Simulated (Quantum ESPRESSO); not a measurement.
# Band structure of TaAs

TaAs, tetragonal, space group I4₁md (No. 109), a = 3.444 Å and c = 11.736 Å. The plot shows bands computed with PBEsol in Quantum ESPRESSO (a plane-wave cutoff of 544 eV and 14 × 14 × 14 k-points). Dots are the computed points. Zero is the Fermi level.

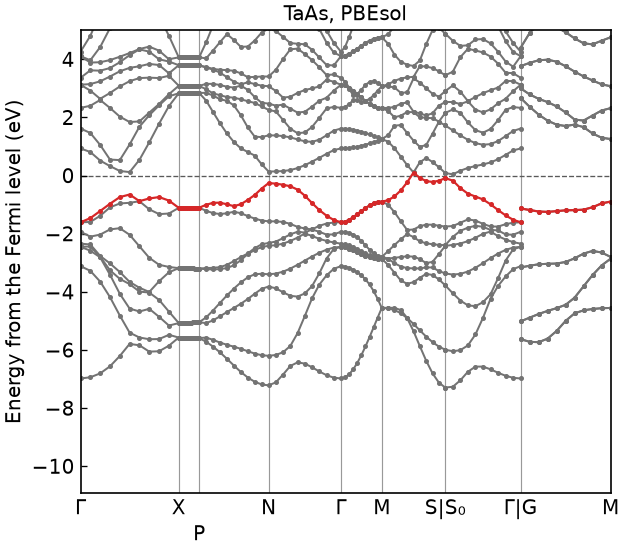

One band crosses the Fermi level on these lines, so there is no gap. It runs from −1.61 eV at Γ to 0.10 eV between S and M (about 50 % of the way from S). Spin–orbit coupling is left out; with Ta in the crystal it would split and shift some of these bands, gaps included.

Measured cost of this study's runs, whether or not they are used above (Quantum ESPRESSO's pw.x, PBEsol, TaAs, 4 atoms, cutoff 544.2 eV), all on 4 MPI ranks of Arm Neoverse V1, shared host:

| run | k-mesh | wall time |
| --- | --- | --- |
| SCF | 14×14×14 | 2.8 min |
| bands at fixed density | – | 80 s |

Each time is that of one step. Some steps read the files of earlier runs, which need not all be listed here.

[This study's Quantum ESPRESSO runs used version 7.5.]
